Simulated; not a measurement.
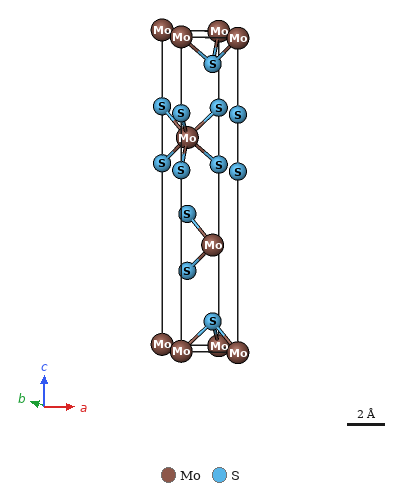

The input geometry (ball-and-stick view of the cell 3 times as large as that of the calculation, set on its symmetry axes, seen slightly off an axis).

Phonon calculation, with input and output: MoS$_{2}$

System: MoS$_{2}$ (3 atoms in the cell).
Method: DFT, r2SCAN, PAW with the program's default frozen-core files, scalar-relativistic; harmonic phonons by finite displacements, no spin polarisation.

The structure derives from an entry of the Crystallography Open Database. It belongs to a series of runs on one base structure; here: zone-centre phonons by PAW under 10 GPa.

Output
```
Engine: dft, x86_64-unknown-linux-gnu
Pseudopotentials: kind: paw
Pseudopotential: Mo, paw, valence charge 14, recommended cutoff 500 eV (meta_gga), Mo.paw
Pseudopotential: S, paw, valence charge 6, recommended cutoff 500 eV (meta_gga), S.paw
Functional definition: r2SCAN
  parameter k0 = 0.174
  parameter k1 = 0.065
  parameter a1 = 4.9479
  exchange = r2scan_x(k0 = k0, k1 = k1, a1 = a1)
  correlation = r2scan_c
Crystal: 3 atoms, lattice volume = 48.135 Å³
Basis set: ecut = 500 eV, 1221 PW (Γ), exchange–correlation on 225×225×225 points (125 copies of the dense FFT grid, shifted against one another)
Bands: 17, of which v1, the nominal top of the filled ones, is band 13 counted from 1 (12 counted from 0)
Symmetry: 6 space group operations
k-points: 65 of 512 (time reversal used)
Non-local potential: Mo, projectors of the file, l = 0: 3, l = 1: 2, l = 2: 2, l = 3: 1
Non-local potential: S, projectors of the file, l = 0: 2, l = 1: 2, l = 2: 2
PAW form: soft (Blöchl's): semilocal exchange-correlation on the pseudo side does not see the compensation charge
PAW frozen core: Mo, regenerated for the run's functional (the file was generated under x = pbe(κ = 0.804, μ = 0.2195149727645171), c = pbe(β = 0.06672455060314922))
PAW frozen core: S, regenerated for the run's functional (the file was generated under x = pbe(κ = 0.804, μ = 0.2195149727645171), c = pbe(β = 0.06672455060314922))
PAW one-centre angular grid: Mo, 590 points (default); XC on 160 Gauss nodes
PAW one-centre angular grid: S, 302 points (default); XC on 160 Gauss nodes
Initial density: superposition of atomic densities (neutral atoms: chi_scale 0, normalization atom), corrected by the library's trained network
Initial wavefunctions: pseudopotential atomic-orbital guess
Functional: x = r2scan, c = r2scan; τ floored in thin density (d = 2e-4 eV/Å³)
SCF iter   1: F=—  HF=-6781.913638 eV  |F-HF|=—  |Δ(HF+E_count)|=         —  Δρ=1.12e-2  dr2=8.82e-2  dr2_τ=5.38e-2  ethr=1.77e-3  ⟨swp⟩=5.0  Hψ=5144  notcnv=0  defer=116
preconditioner: auto → none  [insulator: Δε(μ)=0.712 eV  Ē_g=8.968 eV  n_scr=16 (ndim 8)  ℏωp=22.7 eV  f_vac=0.001  ε∞_Penn≈7.4]
SCF iter   2: F=—  HF=-6782.007363 eV  |F-HF|=—  |Δ(HF+E_count)|=   9.37e-2  Δρ=1.52e-2  dr2=3.26e-1  dr2_τ=2.05e-2  ethr=3.39e-4  ⟨swp⟩=3.4  Hψ=2540  notcnv=0  defer=129  recentre
SCF iter   3: F=—  HF=-6781.958882 eV  |F-HF|=—  |Δ(HF+E_count)|=   4.85e-2  Δρ=6.15e-3  dr2=1.05e-2  dr2_τ=4.44e-4  ethr=3.39e-4  ⟨swp⟩=2.4  Hψ=1732  notcnv=0  defer=129
SCF iter   4: F=—  HF=-6781.962853 eV  |F-HF|=—  |Δ(HF+E_count)|=   3.97e-3  Δρ=1.30e-3  dr2=3.73e-4  dr2_τ=7.80e-5  ethr=4.04e-5  ⟨swp⟩=2.4  Hψ=2016  notcnv=0  defer=130
SCF iter   5: F=—  HF=-6781.963080 eV  |F-HF|=—  |Δ(HF+E_count)|=   2.27e-4  Δρ=2.80e-4  dr2=3.68e-5  dr2_τ=4.45e-6  ethr=1.44e-6  ⟨swp⟩=2.1  Hψ=1875  notcnv=0  defer=130
SCF iter   6: F=—  HF=-6781.963089 eV  |F-HF|=—  |Δ(HF+E_count)|=   9.11e-6  Δρ=1.25e-4  dr2=1.08e-5  dr2_τ=6.14e-7  ethr=1.41e-7  ⟨swp⟩=2.0  Hψ=1651  notcnv=0  defer=17
SCF iter   7: F=—  HF=-6781.963089 eV  |F-HF|=—  |Δ(HF+E_count)|=   4.82e-7  Δρ=7.38e-5  dr2=1.66e-6  dr2_τ=1.41e-7  ethr=4.14e-8  ⟨swp⟩=2.0  Hψ=1509  notcnv=0
SCF iter   8: F=—  HF=-6781.963044 eV  |F-HF|=—  |Δ(HF+E_count)|=   4.46e-5  Δρ=1.64e-5  dr2=5.37e-8  dr2_τ=5.32e-9  ethr=6.39e-9  ⟨swp⟩=2.0  Hψ=1690  notcnv=0
SCF iter   9: F=—  HF=-6781.963044 eV  |F-HF|=—  |Δ(HF+E_count)|=   9.33e-8  Δρ=2.33e-6  dr2=1.33e-9  dr2_τ=2.07e-10  ethr=2.06e-10  ⟨swp⟩=2.0  Hψ=1885  notcnv=0
SCF iter  10: F=—  HF=-6781.963044 eV  |F-HF|=—  |Δ(HF+E_count)|=   1.93e-9  Δρ=5.56e-7  dr2=9.74e-11  dr2_τ=7.58e-12  ethr=5.13e-12  ⟨swp⟩=2.0  Hψ=1950  notcnv=0
SCF iter  11: F=-6781.963044 eV  HF=-6781.963044 eV  |F-HF|=3.64e-11  |Δ(HF+E_count)|=  1.48e-10  Δρ=1.99e-7  dr2=5.03e-11  dr2_τ=1.99e-12  ethr=1.00e-12  ⟨swp⟩=7.0  Hψ=5608  notcnv=0
SCF 1 converged in 11 iterations: F = -6781.963044 eV  dr2 = 5.03e-11
  greatest PAW one-centre occupation: 0.996 electrons in one spin orbital (limit 2), on the Mo atom at site 0 (counted from 0), in its partial waves of l = 0
Initial density: handed on by an earlier stage of this run
Initial wavefunctions: those handed on with the density
iter 1 solved again at ethr=1.00e-12 eV; its pass at ethr=3.10e-3 eV (dr2=6.10e-11 eV) is discarded
SCF iter   1: F=—  HF=-6781.963044 eV  |F-HF|=—  |Δ(HF+E_count)|=         —  Δρ=2.00e-7  dr2=5.03e-11  dr2_τ=2.00e-12  ethr=1.00e-12  ⟨swp⟩=2.3  Hψ=5538  notcnv=0
preconditioner: auto → none  [insulator: Δε(μ)=0.711 eV  Ē_g=8.894 eV  n_scr=16 (ndim 8)  ℏωp=22.7 eV  f_vac=0.002  ε∞_Penn≈7.5]
SCF iter   2: F=—  HF=-6781.963044 eV  |F-HF|=—  |Δ(HF+E_count)|=  2.55e-11  Δρ=3.57e-7  dr2=1.94e-10  dr2_τ=1.07e-11  ethr=1.00e-12  ⟨swp⟩=5.0  Hψ=4081  notcnv=0  recentre
SCF iter   3: F=-6781.963044 eV  HF=-6781.963044 eV  |F-HF|=0.00e0  |Δ(HF+E_count)|=  2.73e-11  Δρ=7.40e-8  dr2=1.20e-12  dr2_τ=1.45e-13  ethr=1.00e-12  ⟨swp⟩=3.9  Hψ=4099  notcnv=0
SCF 2 converged in 3 iterations: F = -6781.963044 eV  dr2 = 1.20e-12
Symmetry: 2 space group operations
k-points: 150 of 512 (time reversal used)
iter 1 solved again at ethr=5.74e-8 eV; its pass at ethr=3.10e-3 eV (dr2=1.49e-5 eV) is discarded
SCF iter   1: F=—  HF=-6781.963014 eV  |F-HF|=—  |Δ(HF+E_count)|=         —  Δρ=1.56e-4  dr2=2.00e-5  dr2_τ=1.45e-6  ethr=5.74e-8  ⟨swp⟩=3.0  Hψ=14528  notcnv=0  defer=300
preconditioner: auto → none  [insulator: Δε(μ)=0.709 eV  Ē_g=8.894 eV  n_scr=16 (ndim 8)  ℏωp=22.7 eV  f_vac=0.002  ε∞_Penn≈7.5]
SCF iter   2: F=—  HF=-6781.963015 eV  |F-HF|=—  |Δ(HF+E_count)|=   6.97e-7  Δρ=1.22e-4  dr2=2.08e-5  dr2_τ=8.91e-7  ethr=5.74e-8  ⟨swp⟩=2.0  Hψ=3802  notcnv=0  defer=168
SCF iter   3: F=—  HF=-6781.963012 eV  |F-HF|=—  |Δ(HF+E_count)|=   2.38e-6  Δρ=5.44e-5  dr2=6.53e-7  dr2_τ=5.34e-8  ethr=5.74e-8  ⟨swp⟩=2.0  Hψ=3520  notcnv=0  defer=101
SCF iter   4: F=—  HF=-6781.962963 eV  |F-HF|=—  |Δ(HF+E_count)|=   4.97e-5  Δρ=1.15e-5  dr2=2.39e-8  dr2_τ=2.50e-9  ethr=2.51e-9  ⟨swp⟩=2.4  Hψ=4066  notcnv=0  defer=1
SCF iter   5: F=—  HF=-6781.962963 eV  |F-HF|=—  |Δ(HF+E_count)|=   2.65e-8  Δρ=6.17e-6  dr2=5.14e-8  dr2_τ=2.91e-9  ethr=9.18e-11  ⟨swp⟩=2.3  Hψ=4378  notcnv=0  defer=1
SCF iter   6: F=—  HF=-6781.962963 eV  |F-HF|=—  |Δ(HF+E_count)|=   5.06e-9  Δρ=3.21e-6  dr2=1.34e-8  dr2_τ=8.44e-10  ethr=9.18e-11  ⟨swp⟩=2.0  Hψ=3584  notcnv=0  defer=1
SCF iter   7: F=—  HF=-6781.962963 eV  |F-HF|=—  |Δ(HF+E_count)|=   1.75e-9  Δρ=1.02e-6  dr2=9.65e-10  dr2_τ=1.08e-11  ethr=5.17e-11  ⟨swp⟩=1.1  Hψ=2563  notcnv=0  defer=1
SCF iter   8: F=—  HF=-6781.962963 eV  |F-HF|=—  |Δ(HF+E_count)|=  6.37e-11  Δρ=1.69e-7  dr2=1.91e-11  dr2_τ=9.96e-13  ethr=3.71e-12  ⟨swp⟩=2.5  Hψ=3315  notcnv=0  defer=1
SCF iter   9: F=-6781.962963 eV  HF=-6781.962963 eV  |F-HF|=9.09e-13  |Δ(HF+E_count)|=  4.55e-12  Δρ=3.76e-8  dr2=4.59e-13  dr2_τ=4.93e-14  ethr=1.00e-12  ⟨swp⟩=6.0  Hψ=11238  notcnv=0
SCF 3 converged in 9 iterations: F = -6781.962963 eV  dr2 = 4.59e-13
iter 1 solved again at ethr=1.05e-11 eV; its pass at ethr=3.10e-3 eV (dr2=2.72e-9 eV) is discarded
SCF iter   1: F=—  HF=-6781.962963 eV  |F-HF|=—  |Δ(HF+E_count)|=         —  Δρ=2.92e-6  dr2=2.89e-9  dr2_τ=4.43e-8  ethr=1.05e-11  ⟨swp⟩=3.1  Hψ=14368  notcnv=0  defer=158
SCF iter   2: F=—  HF=-6781.962963 eV  |F-HF|=—  |Δ(HF+E_count)|=   2.23e-8  Δρ=3.20e-6  dr2=1.29e-8  dr2_τ=9.65e-10  ethr=1.05e-11  ⟨swp⟩=2.1  Hψ=4510  notcnv=0  defer=158  recentre
SCF iter   3: F=—  HF=-6781.962963 eV  |F-HF|=—  |Δ(HF+E_count)|=   1.89e-9  Δρ=1.61e-6  dr2=3.10e-10  dr2_τ=1.09e-10  ethr=1.05e-11  ⟨swp⟩=2.0  Hψ=3583  notcnv=0  defer=158
SCF iter   4: F=—  HF=-6781.962963 eV  |F-HF|=—  |Δ(HF+E_count)|=  3.11e-10  Δρ=5.25e-7  dr2=2.46e-11  dr2_τ=1.50e-11  ethr=1.19e-12  ⟨swp⟩=2.6  Hψ=4704  notcnv=0  defer=158
SCF iter   5: F=-6781.962963 eV  HF=-6781.962963 eV  |F-HF|=9.09e-13  |Δ(HF+E_count)|=  4.18e-11  Δρ=7.30e-8  dr2=2.94e-12  dr2_τ=3.11e-13  ethr=1.00e-12  ⟨swp⟩=6.0  Hψ=11801  notcnv=0
SCF 4 converged in 5 iterations: F = -6781.962963 eV  dr2 = 2.94e-12
iter 1 solved again at ethr=2.72e-8 eV; its pass at ethr=3.10e-3 eV (dr2=7.07e-6 eV) is discarded
SCF iter   1: F=—  HF=-6781.963048 eV  |F-HF|=—  |Δ(HF+E_count)|=         —  Δρ=1.08e-4  dr2=8.54e-6  dr2_τ=6.42e-7  ethr=2.72e-8  ⟨swp⟩=3.3  Hψ=13450  notcnv=0  defer=264
preconditioner: auto → none  [insulator: Δε(μ)=0.711 eV  Ē_g=8.897 eV  n_scr=16 (ndim 8)  ℏωp=22.7 eV  f_vac=0.002  ε∞_Penn≈7.5]
SCF iter   2: F=—  HF=-6781.963049 eV  |F-HF|=—  |Δ(HF+E_count)|=   6.82e-7  Δρ=9.72e-5  dr2=1.30e-5  dr2_τ=6.45e-7  ethr=2.72e-8  ⟨swp⟩=2.0  Hψ=3796  notcnv=0  defer=155
SCF iter   3: F=—  HF=-6781.963046 eV  |F-HF|=—  |Δ(HF+E_count)|=   2.45e-6  Δρ=4.51e-5  dr2=1.27e-6  dr2_τ=1.08e-7  ethr=2.72e-8  ⟨swp⟩=2.0  Hψ=3517  notcnv=0  defer=80
SCF iter   4: F=—  HF=-6781.962998 eV  |F-HF|=—  |Δ(HF+E_count)|=   4.80e-5  Δρ=2.53e-5  dr2=5.21e-7  dr2_τ=4.02e-8  ethr=4.90e-9  ⟨swp⟩=2.0  Hψ=3419  notcnv=0
SCF iter   5: F=—  HF=-6781.962998 eV  |F-HF|=—  |Δ(HF+E_count)|=   4.39e-8  Δρ=9.01e-6  dr2=1.61e-8  dr2_τ=1.39e-9  ethr=2.01e-9  ⟨swp⟩=2.6  Hψ=3380  notcnv=0
SCF iter   6: F=—  HF=-6781.962998 eV  |F-HF|=—  |Δ(HF+E_count)|=   1.33e-8  Δρ=2.03e-6  dr2=9.50e-10  dr2_τ=1.58e-10  ethr=6.19e-11  ⟨swp⟩=2.2  Hψ=4019  notcnv=0
SCF iter   7: F=—  HF=-6781.962998 eV  |F-HF|=—  |Δ(HF+E_count)|=  6.65e-10  Δρ=6.02e-7  dr2=7.21e-11  dr2_τ=8.69e-12  ethr=3.66e-12  ⟨swp⟩=2.7  Hψ=4263  notcnv=0
SCF iter   8: F=-6781.962998 eV  HF=-6781.962998 eV  |F-HF|=9.09e-13  |Δ(HF+E_count)|=  8.00e-11  Δρ=9.65e-8  dr2=2.32e-12  dr2_τ=5.57e-13  ethr=1.00e-12  ⟨swp⟩=4.8  Hψ=13643  notcnv=0
SCF 5 converged in 8 iterations: F = -6781.962998 eV  dr2 = 2.32e-12
iter 1 solved again at ethr=3.07e-12 eV; its pass at ethr=3.10e-3 eV (dr2=7.98e-10 eV) is discarded
SCF iter   1: F=—  HF=-6781.963001 eV  |F-HF|=—  |Δ(HF+E_count)|=         —  Δρ=1.08e-6  dr2=5.54e-10  dr2_τ=2.35e-9  ethr=3.07e-12  ⟨swp⟩=3.6  Hψ=14090  notcnv=0  defer=156
preconditioner: auto → none  [insulator: Δε(μ)=0.709 eV  Ē_g=8.891 eV  n_scr=16 (ndim 8)  ℏωp=22.7 eV  f_vac=0.002  ε∞_Penn≈7.5]
SCF iter   2: F=—  HF=-6781.963001 eV  |F-HF|=—  |Δ(HF+E_count)|=  8.59e-10  Δρ=1.11e-6  dr2=1.60e-9  dr2_τ=1.17e-10  ethr=2.13e-12  ⟨swp⟩=2.0  Hψ=3900  notcnv=0  defer=156  recentre
SCF iter   3: F=—  HF=-6781.963001 eV  |F-HF|=—  |Δ(HF+E_count)|=  2.33e-10  Δρ=4.91e-7  dr2=6.00e-11  dr2_τ=4.70e-12  ethr=2.13e-12  ⟨swp⟩=2.0  Hψ=3547  notcnv=0  defer=156
SCF iter   4: F=—  HF=-6781.963001 eV  |F-HF|=—  |Δ(HF+E_count)|=  3.18e-11  Δρ=1.22e-7  dr2=6.45e-12  dr2_τ=1.92e-12  ethr=1.00e-12  ⟨swp⟩=1.0  Hψ=2550  notcnv=0  defer=156
SCF iter   5: F=-6781.963001 eV  HF=-6781.963001 eV  |F-HF|=9.09e-13  |Δ(HF+E_count)|=  9.09e-13  Δρ=5.37e-8  dr2=1.58e-12  dr2_τ=2.34e-13  ethr=1.00e-12  ⟨swp⟩=6.0  Hψ=10994  notcnv=0
SCF 6 converged in 5 iterations: F = -6781.963001 eV  dr2 = 1.58e-12
iter 1 solved again at ethr=2.89e-8 eV; its pass at ethr=3.10e-3 eV (dr2=7.52e-6 eV) is discarded
SCF iter   1: F=—  HF=-6781.963054 eV  |F-HF|=—  |Δ(HF+E_count)|=         —  Δρ=1.09e-4  dr2=8.61e-6  dr2_τ=6.39e-7  ethr=2.89e-8  ⟨swp⟩=3.5  Hψ=13475  notcnv=0  defer=260
SCF iter   2: F=—  HF=-6781.963055 eV  |F-HF|=—  |Δ(HF+E_count)|=   1.24e-6  Δρ=9.98e-5  dr2=1.36e-5  dr2_τ=6.79e-7  ethr=2.89e-8  ⟨swp⟩=2.0  Hψ=3789  notcnv=0  defer=155
SCF iter   3: F=—  HF=-6781.963053 eV  |F-HF|=—  |Δ(HF+E_count)|=   2.40e-6  Δρ=4.60e-5  dr2=1.29e-6  dr2_τ=1.09e-7  ethr=2.89e-8  ⟨swp⟩=2.0  Hψ=3525  notcnv=0  defer=71
SCF iter   4: F=—  HF=-6781.963003 eV  |F-HF|=—  |Δ(HF+E_count)|=   5.00e-5  Δρ=2.57e-5  dr2=5.27e-7  dr2_τ=4.07e-8  ethr=4.96e-9  ⟨swp⟩=2.0  Hψ=3389  notcnv=0  defer=2
SCF iter   5: F=—  HF=-6781.963003 eV  |F-HF|=—  |Δ(HF+E_count)|=   4.33e-8  Δρ=9.08e-6  dr2=1.59e-8  dr2_τ=1.41e-9  ethr=2.03e-9  ⟨swp⟩=2.6  Hψ=3363  notcnv=0  defer=2
SCF iter   6: F=—  HF=-6781.963003 eV  |F-HF|=—  |Δ(HF+E_count)|=   1.33e-8  Δρ=2.04e-6  dr2=9.67e-10  dr2_τ=1.61e-10  ethr=6.11e-11  ⟨swp⟩=2.2  Hψ=4048  notcnv=0  defer=2
SCF iter   7: F=—  HF=-6781.963003 eV  |F-HF|=—  |Δ(HF+E_count)|=  6.28e-10  Δρ=6.09e-7  dr2=7.48e-11  dr2_τ=8.94e-12  ethr=3.72e-12  ⟨swp⟩=2.5  Hψ=4218  notcnv=0  defer=2
SCF iter   8: F=-6781.963003 eV  HF=-6781.963003 eV  |F-HF|=1.82e-12  |Δ(HF+E_count)|=  8.00e-11  Δρ=9.73e-8  dr2=2.36e-12  dr2_τ=5.62e-13  ethr=1.00e-12  ⟨swp⟩=4.8  Hψ=13607  notcnv=0
SCF 7 converged in 8 iterations: F = -6781.963003 eV  dr2 = 2.36e-12
iter 1 solved again at ethr=2.47e-12 eV; its pass at ethr=3.10e-3 eV (dr2=6.43e-10 eV) is discarded
SCF iter   1: F=—  HF=-6781.962999 eV  |F-HF|=—  |Δ(HF+E_count)|=         —  Δρ=1.21e-6  dr2=5.66e-10  dr2_τ=2.48e-9  ethr=2.47e-12  ⟨swp⟩=3.7  Hψ=14340  notcnv=0  defer=156
SCF iter   2: F=—  HF=-6781.962999 eV  |F-HF|=—  |Δ(HF+E_count)|=  8.72e-10  Δρ=1.08e-6  dr2=1.37e-9  dr2_τ=1.01e-10  ethr=2.18e-12  ⟨swp⟩=2.0  Hψ=3900  notcnv=0  defer=156  recentre
SCF iter   3: F=—  HF=-6781.962999 eV  |F-HF|=—  |Δ(HF+E_count)|=  1.90e-10  Δρ=5.77e-7  dr2=1.04e-10  dr2_τ=7.13e-12  ethr=2.18e-12  ⟨swp⟩=2.0  Hψ=3536  notcnv=0  defer=156
SCF iter   4: F=—  HF=-6781.962999 eV  |F-HF|=—  |Δ(HF+E_count)|=  2.73e-11  Δρ=1.39e-7  dr2=1.14e-11  dr2_τ=1.92e-12  ethr=1.00e-12  ⟨swp⟩=1.7  Hψ=3183  notcnv=0  defer=156
SCF iter   5: F=-6781.962999 eV  HF=-6781.962999 eV  |F-HF|=1.82e-12  |Δ(HF+E_count)|=  9.09e-13  Δρ=6.87e-8  dr2=1.35e-12  dr2_τ=2.83e-13  ethr=1.00e-12  ⟨swp⟩=6.0  Hψ=11083  notcnv=0
SCF 8 converged in 5 iterations: F = -6781.962999 eV  dr2 = 1.35e-12
SCF converged after 3 iterations
Free energy (F): -6781.963044 eV
Harris-Foulkes:  -6781.963044 eV  (|F-HF|=0.00e0)
Internal energy: -6781.963044 eV  (E = F + TS)
E sigma→0 (E₀):  -6781.963044 eV
Fermi energy:    13.043453 eV
--- Per-component energies (eV) ---
  E_band       = -129.964586
  E_kinetic    = 659.348669
  E_local      = -1674.652350  (includes V_loc(G=0)·N_el)
  E_nonlocal   = 198.906727
  E_hartree    = 631.830047
  E_xc         = -364.414466
  E_vxc        = -448.461796  (∫ρ·V_xc dr)
  E_paw        = -4436.111594  (= ΣΔE_a)
  E_vpaw       = -154.494637  (= ΣTr[D̂ρ^β])
  E_aug_tail   = 0.000006  (compensation charges beyond the density's cutoff)
  E_vtau       = 25.728718  (kinetic-family band-sum trace: ∫τ·v_τ [+ j·A + Jᵃ·Aᵃ] dr)
  E_ewald      = -1796.429346
  E_core_change = -0.440737  (= ΣΔE_core)
  E_smearing   = -0.000000  (= −TS)
  E_closure    = 0.000000  (closes the sum)
  Σ components = -6781.963044   (vs F -6781.963044, Δ=0.00e0)
--- Forces (eV/Å), atoms counted from 1 ---
  atom   1  Mo    -0.00000000    -0.00000000    -0.00014301
  atom   2  S      0.00000000     0.00000000    -0.00104724
  atom   3  S     -0.00000000     0.00000000     0.00118846
  max |Σ_I F_I| component: 1.79e-6 eV/Å
--- Band table (eV; the first three rows and the last of 65) ---
  k-point 0: bands = ["-50.8056", "-24.2612", "-23.9665", "-23.9665", "-3.5253", "-1.2582", "4.8641", "9.1257", "9.1257", "10.2655", "10.2655", "11.2766", "12.0586", "14.8514", "14.8514", "15.4283", "15.4283"]
  k-point 1: bands = ["-50.7977", "-24.2459", "-24.0410", "-23.9832", "-3.2560", "-1.1991", "5.1691", "8.6124", "9.3982", "9.5725", "9.8703", "11.2647", "11.9445", "14.6769", "14.9992", "15.1032", "15.3177"]
  k-point 2: bands = ["-50.7785", "-24.2175", "-24.2089", "-24.0233", "-2.5336", "-1.0394", "5.7453", "7.6750", "8.3896", "9.1281", "10.0956", "10.9310", "11.1417", "14.0589", "14.7440", "15.7827", "15.8395"]
  k-point 64: bands = ["-50.8056", "-24.2616", "-23.9665", "-23.9665", "-2.8861", "-2.2804", "6.6864", "8.4710", "9.0803", "9.0803", "10.3525", "10.3525", "13.0435", "15.0180", "15.0180", "15.1584", "15.1584"]
--- Phonons: 6 displaced members + reference (amplitude 0.0025 Å, Σ member SCF iterations 40) ---
  symmetry images taken by strict's conditions (phonons.symmetry_images: auto; settled by no image being taken that strict refuses)
  ASR residual: 3.580e-4 → 0.000e0 eV/Å²; symmetrization residual: 1.683e-4 eV/Å²
  largest component of a force at the reference: 1.2e-3 eV/Å
  ASR residual per site (eV/Å²): 1.22e-4 2.44e-4 3.58e-4
  Γ frequencies (cm⁻¹): 0.00 0.00 0.00 306.49 306.49 399.21 399.21 443.76 485.32
  density of states and harmonic sums: on the 23×23×23 q-mesh, interpolated from the force constants of a 1×1×1 supercell (no non-analytic term)
  largest difference from the sums on the solved wave vectors: F 3.84e-1 eV, S 6.42e-4 and C_V 2.58e-4 eV/K
  zero-point energy: 0.171321 eV/cell   skipped modes (ω ≤ 0): 36, of them read as no rigid motion or as one in doubt: 33 (5.425e-3 modes/cell left out, lowest 0.00 cm⁻¹)   left out of the sums: 6.30e-4 of the cell's modes: C_V's classical limit lies that fraction below 3 k_B per atom; for a crystal, a wire or a layer, F and S can be off by more, and a phonons.interpolated_qmesh denser along its periods is the remedy for the sampling
```

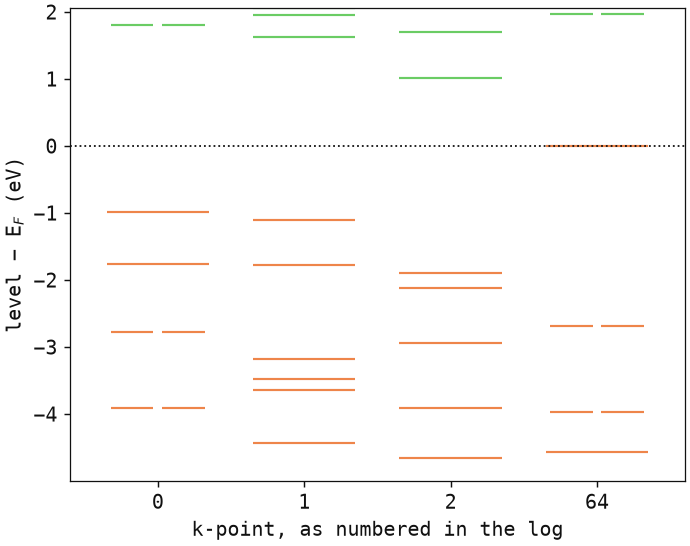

Kohn–Sham levels near the Fermi level (dotted) at the few k-points that the log prints; levels within 0.02 eV of each other stand side by side. Among these points the highest filled and lowest empty levels are 1.02 eV apart; the gap on the full mesh, 0.71 eV, has an edge at a point that isn't printed.

This output came from the following input.

Input
```yaml
crystal:
  lattice:
    - [1.55925508027, 0.90023634033, 5.71521879732]
    - [-1.55925508027, 0.90023634033, 5.71521879732]
    - [0.0, -1.80047268066, 5.71521879732]
  atoms:
    - { symbol: Mo, position: [4.2948813e-05, 4.2948813e-05, 4.2948813e-05] }
    - { symbol: S, position: [0.242939589781, 0.242939589781, 0.242939589781] }
    - { symbol: S, position: [0.424017461406, 0.424017461406, 0.424017461406] }
kpoints:
  mp_grid: { grid: [8, 8, 8] }
scf:
  occupations: { method: fixed }
hamiltonian:
  xc: r2scan
  pseudopotentials: { kind: paw }
phonons:
  supercell: [1, 1, 1]
```

Run as:
```bash
dft run input.yaml --threads 1 --pin off --max-ram 3072MiB --backend cpu --events-out ev --progress --plain --runs-dir out
```

Summary

- outcome: converged
- space group (tolerance 0.01 Å): R3m (160)
- electrons treated: 26
- free energy: −6781.9630 eV
- Fermi energy: 13.043 eV
- gap on the k-point mesh: 0.71 eV
- largest force (length of the vector): 0.001 eV/Å
- hardware: 1 thread of Intel Xeon (Granite Rapids), 96 GiB of memory available, shared host
- wall time: 1.7 min
- peak memory: 1.3 GiB
